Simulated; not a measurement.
# Bands by layer and vacuum level of the (111) face of fcc Cu (5-atom slab)

How far below the vacuum do the levels of the (111) face of fcc Cu (5-atom slab) lie, and where along the normal do they sit?

What experiments report for this system:
- Work function, clean Cu(111) surface: 4.7 eV (secondary electron cutoff in photoemission; sputtered and annealed single crystal; 300 K). “Interplay of Adsorption Geometry and Work Function Evolution at the TCNE/Cu(111) Interface”, 2023, pmc:10749461.
- Band energy, Shockley surface state, binding energy of band minimum below Fermi level: 390 meV (photoemission; flat Cu(111), quoted for comparison; Comparison value quoted in passing; measurement temperature not given). Quoted in “The Nature of Surface States on Vicinal Cu (775): An STM and Photoemission Study”, 2014, arxiv:1405.5823.
- Band energy, Surface state at centre of (111) surface Brillouin zone, binding energy below Fermi level: 0.45 eV (ARPES, normal emission; clean single crystal, sputtered and annealed; Surface state, not a bulk band; needs a slab calculation). “Angle resolved Photoemission from Cu single crystals; Known Facts and a few Surprises about the Photoemission Process”, 2015, arxiv:1510.01460.

Calculated with an electronic-structure code; DFT, PBEsol, plane-wave PAW, scalar-relativistic; PAW set soft_1.

### 1. The structure

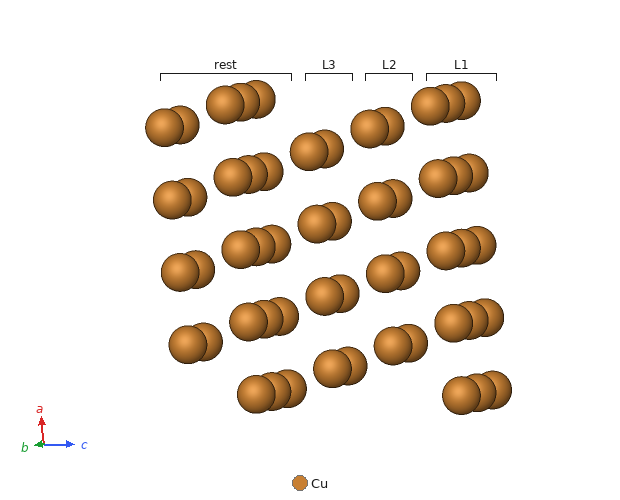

The cell as given, from the side, with the c axis across the page (copper orange). 4×2×1 cells are drawn. Some periodic images of atoms are drawn too.

The cell holds 5 atoms: 5 Cu. Its edges and angles: a = 2.556 Å, b = 2.556 Å, c = 22.348 Å, α = 90.0°, β = 90.0°, γ = 60.0°. It derives from Cu. How the cell was made: stoichiometric; both faces alike; layers: 5. Regions: L1, 1 atom (1 Cu); L2, 1 atom (1 Cu); L3, 1 atom (1 Cu); rest, 2 atoms (2 Cu). Vacuum lies along c.

Structure file:

```cif
data_structure
_symmetry_space_group_name_H-M 'P 1'
_symmetry_Int_Tables_number 1
_cell_length_a 2.5562
_cell_length_b 2.5562
_cell_length_c 22.3485
_cell_angle_alpha 90.000
_cell_angle_beta 90.000
_cell_angle_gamma 60.000
_cell_volume 126.46
loop_
_atom_site_label
_atom_site_type_symbol
_atom_site_fract_x
_atom_site_fract_y
_atom_site_fract_z
_atom_site_occupancy
Cu1 Cu 0.00000 0.00000 0.68678 1
Cu2 Cu 0.66667 0.66667 0.59339 1
Cu3 Cu 0.33333 0.33333 0.50000 1
Cu4 Cu 0.00000 0.00000 0.40661 1
Cu5 Cu 0.66667 0.66667 0.31322 1
```

### 2. Relaxing the atoms

The cut or typed positions aren't at rest, and spectra shift with geometry, so the relaxation comes first. 1 atoms are held to stand for the bulk.

File input.yaml:

```yaml
crystal:
  lattice:
    - [2.556191014, 0.0, 0.0]
    - [1.278095507, 2.213726355, 0.0]
    - [0.0, 0.0, 22.3484848925]
  atoms:
    - { symbol: Cu, position: [0.0, 0.0, 0.686779662] }
    - { symbol: Cu, position: [0.666666667, 0.666666667, 0.593389831] }
    - { symbol: Cu, position: [0.333333333, 0.333333333, 0.5] }
    - { symbol: Cu, position: [0.0, 0.0, 0.406610169] }
    - { symbol: Cu, position: [0.666666667, 0.666666667, 0.313220338] }
kpoints:
  mp_grid: { grid: [12, 12, 1] }
scf:
  occupations: { method: fermi_dirac, width: 0.05 }
  n_extra_bands: 8
hamiltonian:
  xc: pbesol
  pseudopotentials: { kind: paw, paw: { folder: soft_1 }, xc_functional: pbe }
output:
  forces: true
  write_potential: true
  volumetric_format: []
relax:
  f_tol: 0.03
  max_steps: 45
  constraints: [{ sites: [2] }]
```

Launch:

```console
$ dft run input.yaml --threads 4 --pin off --max-ram 11264MiB --backend cpu --events-out ev --progress --plain --runs-dir out
```

Numbers of over 12 decimals in the logs are rounded to 6 here.

The program printed:

```text
scf.n_extra_bands = 8 over 48 filled bands (N_el = 95.0): the run solves 56 bands
Engine: dft, aarch64-unknown-linux-gnu
Pseudopotentials: kind: paw
Pseudopotential: Cu, paw, valence charge 19, recommended cutoff 420 eV (normal), soft_1/Cu.paw
Functional definition: PBEsol
  exchange = pbesol_x
  correlation = pbesol_c
Crystal: 5 atoms, lattice volume = 126.464 Å³
Basis set: ecut = 420 eV, 2529 PW (Γ), exchange–correlation on 36×36×300 points (8 copies of the dense FFT grid, shifted against one another)
Bands: 56, of which v1, the nominal top of the filled ones, is band 48 counted from 1 (47 counted from 0)
Symmetry: 12 space group operations
Space group: P-3m1 (ITA 164), of the structure as read, at distance tolerance 5.0e-5 Å
k-points: 19 of 144
Non-local potential: Cu, projectors of the file, l = 0: 3, l = 1: 2, l = 2: 3, l = 3: 1
PAW form: soft (Blöchl's): semilocal exchange-correlation on the pseudo side does not see the compensation charge
PAW frozen core: Cu, regenerated for the run's functional, and the local potential with it (the file was generated under x = pbe(κ = 0.804, μ = 0.219515), c = pbe(β = 0.066725))
PAW one-centre angular grid: Cu, 590 points (default); XC on 64 Gauss nodes
Initial density: superposition of atomic densities (neutral atoms: chi_scale 0, normalization atom)
Initial wavefunctions: pseudopotential atomic-orbital guess
Functional: x = pbesol(κ = 0.804, μ = 0.123457), c = pbesol(β = 0.046)
SCF iter   1: F=—  HF=-32947.699760 eV  |F-HF|=—  |Δ(HF+E_count)|=         —  Δρ=1.94e-1  dr2=2.85e1  ethr=3.10e-3  ⟨swp⟩=8.1  Hψ=4382  notcnv=0  defer=6
preconditioner: auto → LDOS  [metal: Δε(μ)=0.009 eV  Ē_g=7.297 eV  σ=0.050 eV  W_gap=0.05  n_scr=18 (ndim 8)  ℏωp=24.5 eV  f_vac=0.498  D(μ)=3.20/eV (n_scr^D=14)  β→1.0]
SCF iter   2: F=—  HF=-32973.827223 eV  |F-HF|=—  |Δ(HF+E_count)|=    2.61e1  Δρ=3.65e-1  dr2=9.20e1  ethr=3.10e-3  ⟨swp⟩=4.0  Hψ=3617  notcnv=0  defer=45  recentre
SCF iter   3: F=—  HF=-32942.992701 eV  |F-HF|=—  |Δ(HF+E_count)|=    3.08e1  Δρ=4.40e-2  dr2=1.71e0  ethr=3.10e-3  ⟨swp⟩=4.0  Hψ=2925  notcnv=0  defer=49
SCF iter   4: F=—  HF=-32942.705160 eV  |F-HF|=—  |Δ(HF+E_count)|=   2.88e-1  Δρ=2.09e-2  dr2=3.33e-1  ethr=1.80e-3  ⟨swp⟩=2.2  Hψ=1851  notcnv=0  defer=43
SCF iter   5: F=—  HF=-32942.651716 eV  |F-HF|=—  |Δ(HF+E_count)|=   5.34e-2  Δρ=3.79e-3  dr2=2.38e-2  ethr=3.51e-4  ⟨swp⟩=2.1  Hψ=1749  notcnv=0  defer=44
SCF iter   6: F=—  HF=-32942.654636 eV  |F-HF|=—  |Δ(HF+E_count)|=   2.92e-3  Δρ=3.04e-3  dr2=7.20e-3  ethr=2.50e-5  ⟨swp⟩=2.1  Hψ=1688  notcnv=0  defer=44
SCF iter   7: F=—  HF=-32942.653744 eV  |F-HF|=—  |Δ(HF+E_count)|=   8.92e-4  Δρ=4.94e-4  dr2=2.46e-4  ethr=7.58e-6  ⟨swp⟩=2.0  Hψ=1562  notcnv=0  defer=44
SCF iter   8: F=—  HF=-32942.653967 eV  |F-HF|=—  |Δ(HF+E_count)|=   2.22e-4  Δρ=5.36e-4  dr2=2.05e-4  ethr=2.59e-7  ⟨swp⟩=3.4  Hψ=2192  notcnv=0  defer=44
SCF iter   9: F=—  HF=-32942.653966 eV  |F-HF|=—  |Δ(HF+E_count)|=   4.75e-7  Δρ=1.01e-4  dr2=9.67e-6  ethr=2.37e-8  ⟨swp⟩=11.0  Hψ=9986  notcnv=0
SCF iter  10: F=-32942.653966 eV  HF=-32942.653967 eV  |F-HF|=7.69e-7  |Δ(HF+E_count)|=   4.05e-7  Δρ=3.42e-5  dr2=1.50e-6  ethr=1.02e-8  ⟨swp⟩=11.0  Hψ=9397  notcnv=0
SCF 1 converged in 10 iterations: F = -32942.653966 eV  dr2 = 1.50e-6
  greatest PAW one-centre occupation: 1.000 electrons in one spin orbital (limit 2), on the Cu atom at site 4 (counted from 0), in its partial waves of l = 0
relax step   1: F+E_penalty+E_count = -32942.65396610 eV  Δ(F+E_penalty+E_count) = +0.000e0 eV  max|allowed force component| = 3.167e-1 eV/Å  Δτ_max = 0.0000 Å  (10 SCF iters, dr2 threshold 2.25e-5 eV, accepted)
Initial density: handed on by an earlier stage of this run
Initial wavefunctions: those handed on with the density
iter 1 solved again at ethr=5.36e-5 eV; its pass at ethr=3.10e-3 eV (dr2=5.09e-2 eV) is discarded
SCF iter   1: F=—  HF=-32942.704477 eV  |F-HF|=—  |Δ(HF+E_count)|=         —  Δρ=9.30e-3  dr2=5.26e-2  ethr=5.36e-5  ⟨swp⟩=1.9  Hψ=4091  notcnv=0  defer=47
preconditioner: auto → LDOS  [metal: Δε(μ)=0.073 eV  Ē_g=8.184 eV  σ=0.050 eV  W_gap=0.35  n_scr=18 (ndim 8)  ℏωp=24.5 eV  f_vac=0.503  D(μ)=1.73/eV (n_scr^D=10)  β→1.0]
SCF iter   2: F=—  HF=-32942.712575 eV  |F-HF|=—  |Δ(HF+E_count)|=   8.10e-3  Δρ=1.29e-2  dr2=1.25e-1  ethr=5.36e-5  ⟨swp⟩=2.2  Hψ=1946  notcnv=0  defer=47  recentre
SCF iter   3: F=—  HF=-32942.692905 eV  |F-HF|=—  |Δ(HF+E_count)|=   1.97e-2  Δρ=6.37e-3  dr2=3.08e-2  ethr=5.36e-5  ⟨swp⟩=2.3  Hψ=2030  notcnv=0  defer=47
SCF iter   4: F=—  HF=-32942.687356 eV  |F-HF|=—  |Δ(HF+E_count)|=   5.55e-3  Δρ=5.71e-4  dr2=6.51e-4  ethr=3.24e-5  ⟨swp⟩=2.1  Hψ=1711  notcnv=0  defer=47
SCF iter   5: F=—  HF=-32942.687515 eV  |F-HF|=—  |Δ(HF+E_count)|=   1.60e-4  Δρ=7.74e-4  dr2=4.28e-4  ethr=6.85e-7  ⟨swp⟩=3.7  Hψ=2435  notcnv=0  defer=47
SCF iter   6: F=—  HF=-32942.687414 eV  |F-HF|=—  |Δ(HF+E_count)|=   1.01e-4  Δρ=8.21e-5  dr2=6.06e-6  ethr=4.51e-7  ⟨swp⟩=2.0  Hψ=1511  notcnv=0  defer=47
SCF iter   7: F=-32942.687433 eV  HF=-32942.687436 eV  |F-HF|=3.54e-6  |Δ(HF+E_count)|=   2.17e-5  Δρ=8.04e-5  dr2=5.41e-6  ethr=6.38e-9  ⟨swp⟩=11.9  Hψ=9960  notcnv=0
SCF 2 converged in 7 iterations: F = -32942.687433 eV  dr2 = 5.41e-6
relax step   2: F+E_penalty+E_count = -32942.68743256 eV  Δ(F+E_penalty+E_count) = -3.347e-2 eV  max|allowed force component| = 1.931e-1 eV/Å  Δτ_max = 0.0656 Å  (7 SCF iters, dr2 threshold 6.27e-6 eV, accepted)
SCF iter   1: F=—  HF=-32942.732223 eV  |F-HF|=—  |Δ(HF+E_count)|=         —  Δρ=1.18e-2  dr2=8.88e-2  ethr=9.11e-4  ⟨swp⟩=5.1  Hψ=2639  notcnv=0  defer=29
preconditioner: auto → LDOS  [metal: Δε(μ)=0.075 eV  Ē_g=8.267 eV  σ=0.050 eV  W_gap=0.33  n_scr=18 (ndim 8)  ℏωp=24.5 eV  f_vac=0.511  D(μ)=1.84/eV (n_scr^D=10)  β→1.0]
SCF iter   2: F=—  HF=-32942.727544 eV  |F-HF|=—  |Δ(HF+E_count)|=   4.68e-3  Δρ=1.27e-2  dr2=1.31e-1  ethr=9.35e-5  ⟨swp⟩=2.9  Hψ=2146  notcnv=0  defer=40
SCF iter   3: F=—  HF=-32942.712174 eV  |F-HF|=—  |Δ(HF+E_count)|=   1.54e-2  Δρ=8.43e-3  dr2=5.22e-2  ethr=9.35e-5  ⟨swp⟩=2.3  Hψ=1962  notcnv=0  defer=40
SCF iter   4: F=—  HF=-32942.703389 eV  |F-HF|=—  |Δ(HF+E_count)|=   8.79e-3  Δρ=2.31e-3  dr2=4.05e-3  ethr=5.50e-5  ⟨swp⟩=2.0  Hψ=1575  notcnv=0  defer=40
SCF iter   5: F=—  HF=-32942.702776 eV  |F-HF|=—  |Δ(HF+E_count)|=   6.13e-4  Δρ=9.30e-4  dr2=5.89e-4  ethr=4.27e-6  ⟨swp⟩=2.0  Hψ=1598  notcnv=0  defer=40
SCF iter   6: F=—  HF=-32942.702640 eV  |F-HF|=—  |Δ(HF+E_count)|=   1.36e-4  Δρ=1.24e-4  dr2=1.19e-5  ethr=6.20e-7  ⟨swp⟩=2.0  Hψ=1574  notcnv=0  defer=40
SCF iter   7: F=—  HF=-32942.702666 eV  |F-HF|=—  |Δ(HF+E_count)|=   2.61e-5  Δρ=1.12e-4  dr2=1.00e-5  ethr=2.45e-9  ⟨swp⟩=12.0  Hψ=10214  notcnv=0
SCF iter   8: F=—  HF=-32942.702672 eV  |F-HF|=—  |Δ(HF+E_count)|=   6.34e-6  Δρ=7.29e-5  dr2=4.82e-6  ethr=1.05e-8  ⟨swp⟩=2.1  Hψ=1709  notcnv=0  defer=40
SCF iter   9: F=-32942.702672 eV  HF=-32942.702672 eV  |F-HF|=2.87e-7  |Δ(HF+E_count)|=   4.08e-7  Δρ=2.15e-5  dr2=5.12e-7  ethr=2.45e-9  ⟨swp⟩=10.9  Hψ=7869  notcnv=0
SCF 3 converged in 9 iterations: F = -32942.702672 eV  dr2 = 5.12e-7
  Residual-converged pass: ⟨swp⟩=1.1  Hψ=1141  notcnv=0  max |occ|·‖R‖ = 6.9e-9 eV (tolerance 1.0e-8 eV)  dr2=5.12e-7  dr2_onsite=1.14e-7  max |Δocc| = 7.9e-12
relax step   3: F+E_penalty+E_count = -32942.70267230 eV  Δ(F+E_penalty+E_count) = -1.524e-2 eV  max|allowed force component| = 1.199e-2 eV/Å  Δτ_max = 0.0861 Å  (9 SCF iters, dr2 threshold 2.33e-6 eV, accepted)
iter 1 solved again at ethr=5.38e-10 eV; its pass at ethr=3.10e-3 eV (dr2=5.11e-7 eV) is discarded
SCF iter   1: F=—  HF=-32942.702678 eV  |F-HF|=—  |Δ(HF+E_count)|=         —  Δρ=2.14e-5  dr2=5.11e-7  ethr=5.38e-10  ⟨swp⟩=1.0  Hψ=2629  notcnv=0  defer=40
preconditioner: auto → LDOS  [metal: Δε(μ)=0.077 eV  Ē_g=8.292 eV  σ=0.050 eV  W_gap=0.33  n_scr=18 (ndim 8)  ℏωp=24.5 eV  f_vac=0.511  D(μ)=1.90/eV (n_scr^D=10)  β→1.0]
SCF iter   2: F=—  HF=-32942.702673 eV  |F-HF|=—  |Δ(HF+E_count)|=   4.67e-6  Δρ=5.58e-5  dr2=2.14e-6  ethr=5.38e-10  ⟨swp⟩=2.5  Hψ=1903  notcnv=0  defer=40
SCF iter   3: F=—  HF=-32942.702673 eV  |F-HF|=—  |Δ(HF+E_count)|=   2.23e-7  Δρ=1.20e-5  dr2=1.04e-7  ethr=5.38e-10  ⟨swp⟩=2.1  Hψ=1888  notcnv=0  defer=40
SCF iter   4: F=-32942.702673 eV  HF=-32942.702673 eV  |F-HF|=1.79e-8  |Δ(HF+E_count)|=   9.36e-9  Δρ=4.97e-6  dr2=1.82e-8  ethr=1.05e-10  ⟨swp⟩=9.9  Hψ=7068  notcnv=0
SCF 4 converged in 4 iterations: F = -32942.702673 eV  dr2 = 1.82e-8
relax step   4: F+E_penalty+E_count = -32942.70267277 eV  Δ(F+E_penalty+E_count) = -4.702e-7 eV  max|allowed force component| = 1.188e-2 eV/Å  Δτ_max = 0.0000 Å  (4 SCF iters, accepted)
NSCF: frozen V_eff on 19 k-points
the band table was solved once a step of the walk had ended and its energy, with any forces and stress, was formed, with the checks that follow a solve (5035 applications of the Hamiltonian). They found nothing against the state; the energy, forces and stress were not computed again (output.eigenvalues in the input reference)
WARN: The output density's exchange-correlation potential varies sharply where the density is thin. Do not read a vacuum level from v_tot or v_xc, or from such a field of the output density. On a cell that repeats whose density bears no net charge and no dipole along the vacuum's axis use v_es (v_loc + v_h of the components); under efield.dipole_correction with no amplitude use v_es + v_field, which holds any externa [...]
SCF converged after 4 iterations
Free energy (F): -32942.702673 eV
Harris-Foulkes:  -32942.702673 eV  (|F-HF|=1.79e-8)
Internal energy: -32942.686844 eV  (E = F + TS)
E sigma→0 (E₀):  -32942.694758 eV
Entropy (-TS):   -0.015829 eV (-3.166 meV/atom)
Fermi energy:    5.042817 eV
--- Per-component energies (eV) ---
  E_band       = -2899.313203
  E_kinetic    = 1311.040036
  E_local      = -188904.113261  (includes V_loc(G=0)·N_el)
  E_nonlocal   = 4459.373414
  E_hartree    = 92190.378677
  E_xc         = -342.090153
  E_vxc        = -443.314680  (∫ρ·V_xc dr)
  E_paw        = -8895.571049  (= ΣΔE_a)
  E_vpaw       = -3703.059328  (= ΣTr[D̂ρ^β])
  E_aug_tail   = 0.004662  (compensation charges beyond the density's cutoff)
  E_ewald      = 67237.259817
  E_core_change = 1.031013  (= ΣΔE_core)
  E_smearing   = -0.015829  (= −TS)
  E_closure    = 0.000000  (closes the sum)
  Σ components = -32942.702673   (vs F -32942.702673, Δ=0.00e0)
--- Forces (eV/Å), atoms counted from 1 ---
  atom   1  Cu     0.00000000     0.00000000     0.01188008
  atom   2  Cu     0.00000000     0.00000000     0.00554994
  atom   3  Cu    -0.00000000     0.00000000     0.00000000
  atom   4  Cu     0.00000000    -0.00000000    -0.00554994
  atom   5  Cu    -0.00000000    -0.00000000    -0.01188008
  max |Σ_I F_I| component: 3.76e-18 eV/Å
--- Band table (eV; the first three rows and the last of 19) ---
  k-point 0: bands = [... 44 lower, 3.0645, 3.3372, 3.3372, 3.4606, 3.4606, 4.0649, 4.8104, 9.3548, ... 4 higher]
  k-point 1: bands = [... 44 lower, 3.0690, 3.1277, 3.3391, 3.4326, 3.4660, 4.5320, 5.3887, 9.5423, ... 4 higher]
  k-point 2: bands = [... 44 lower, 3.0826, 3.1761, 3.3427, 3.4802, 3.9200, 5.3765, 6.5573, 10.0952, ... 4 higher]
  k-point 18: bands = [... 44 lower, 3.3829, 8.2586, 8.2586, 8.4431, 8.7365, 9.2829, 9.2829, 10.3507, ... 4 higher]
--- Relaxed structure (4 steps of the walk, 4 accepted, 0 SCFs on fresh bases) ---
  F+E_penalty+E_count = -32942.70267277 eV   max|allowed force component| = 1.188e-2 eV/Å
  atoms:
    - { symbol: Cu, position: [-3.307045322704461e-18, -1.1102230256591337e-18, 0.679990] }
    - { symbol: Cu, position: [0.666667, 0.666667, 0.590206] }
    - { symbol: Cu, position: [0.333333, 0.333333, 0.5] }
    - { symbol: Cu, position: [0, -1.1102230256591312e-18, 0.409794] }
    - { symbol: Cu, position: [0.666667, 0.666667, 0.320010] }
```

The job ended after 9.3 s (4 threads of Arm Neoverse V1, shared host; peak memory 0.52 GiB).

The steps of the relaxation:

```csv
step,energy less that of the first step (eV),largest force component (eV/Å)
1,0.0000,0.3167
2,-0.0335,0.1931
3,-0.0487,0.0120
4,-0.0487,0.0119
```

The run keeps the 12 symmetry operations that it works with, so distortions that break them were not tested.

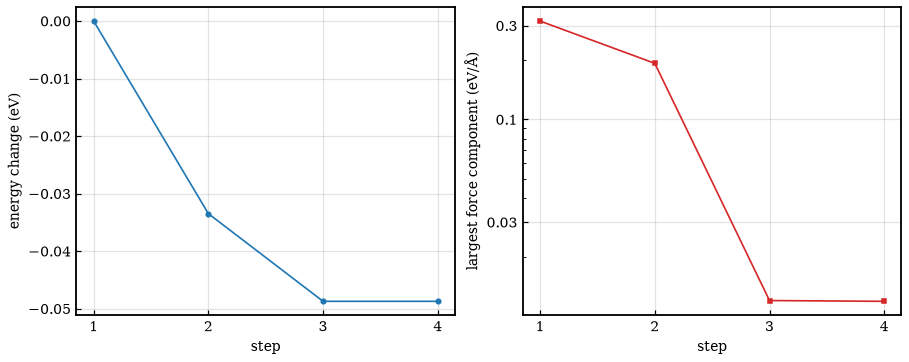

Energy and largest force along the relaxation.

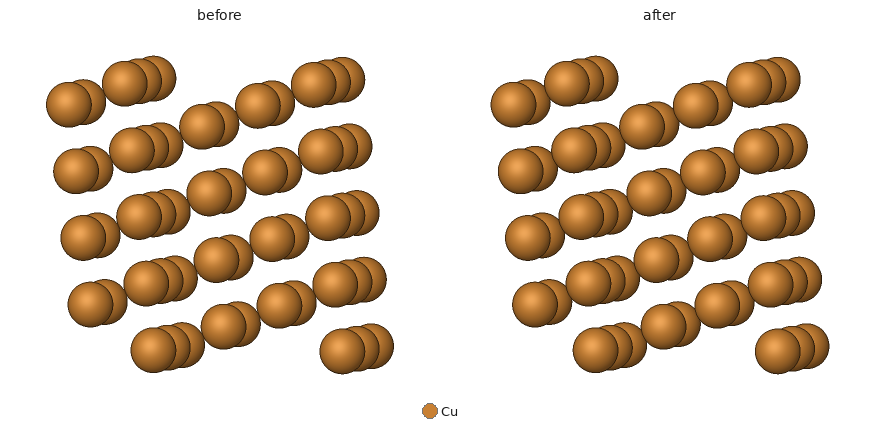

Before and after, at one scale.

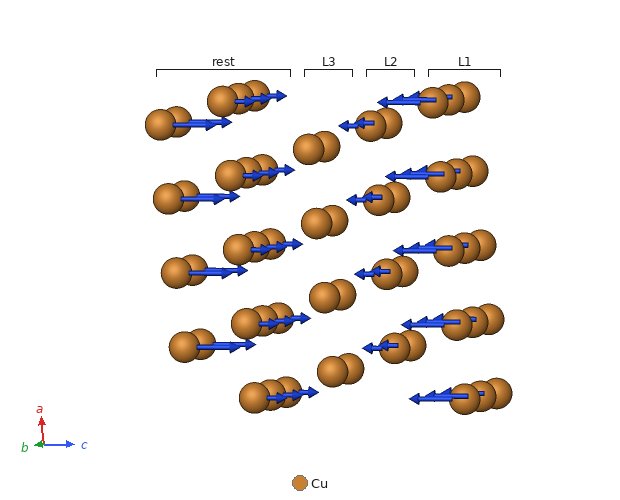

Displacements in the relaxation, exaggerated; the longest in the cell stands for 0.15 Å. 4×2×1 cells are drawn. Some periodic images of atoms are drawn too.

The atoms that moved most (Å):

```
atom     dx     dy      dz  length
 Cu1  0.000  0.000  -0.152   0.152
 Cu5  0.000  0.000   0.152   0.152
 Cu2  0.000  0.000  -0.071   0.071
 Cu4  0.000  0.000   0.071   0.071
```

The relaxed structure:

```cif
data_structure
_symmetry_space_group_name_H-M 'P 1'
_symmetry_Int_Tables_number 1
_cell_length_a 2.5562
_cell_length_b 2.5562
_cell_length_c 22.3485
_cell_angle_alpha 90.000
_cell_angle_beta 90.000
_cell_angle_gamma 60.000
_cell_volume 126.46
loop_
_atom_site_label
_atom_site_type_symbol
_atom_site_fract_x
_atom_site_fract_y
_atom_site_fract_z
_atom_site_occupancy
Cu1 Cu 0.00000 0.00000 0.67999 1
Cu2 Cu 0.66667 0.66667 0.59021 1
Cu3 Cu 0.33333 0.33333 0.50000 1
Cu4 Cu 0.00000 0.00000 0.40979 1
Cu5 Cu 0.66667 0.66667 0.32001 1
```

This step gave:

```yaml
free_energy: -32942.7027 eV
energy_at_zero_smearing: -32942.6948 eV
smearing_term_ts: 0.01583 eV
fermi_energy: 5.043 eV
symmetry_operations: 12
work_function_upper_face: 4.802 eV
work_function_lower_face: 4.802 eV
```

The relaxation ends 9.7 meV an atom lower, with a largest force component of 0.012 eV/Å on the free atoms.

(Part 1 of 3 ends here.)

[Logs are printed without paths, hosts, clocks, repeated set-up lines and the standing remarks that a program may print on its own settings, such as how far it seeks lower states.]

[Hosts, paths, dates, database ids (printed as entryN), source tags and the programs' standing remarks are cut or masked in the printed files.]

[Maps of the electrostatic potential energy from the program leave out the sawtooth potential of an applied field or a dipole correction, so their vacuum need not be flat; work functions include it.]
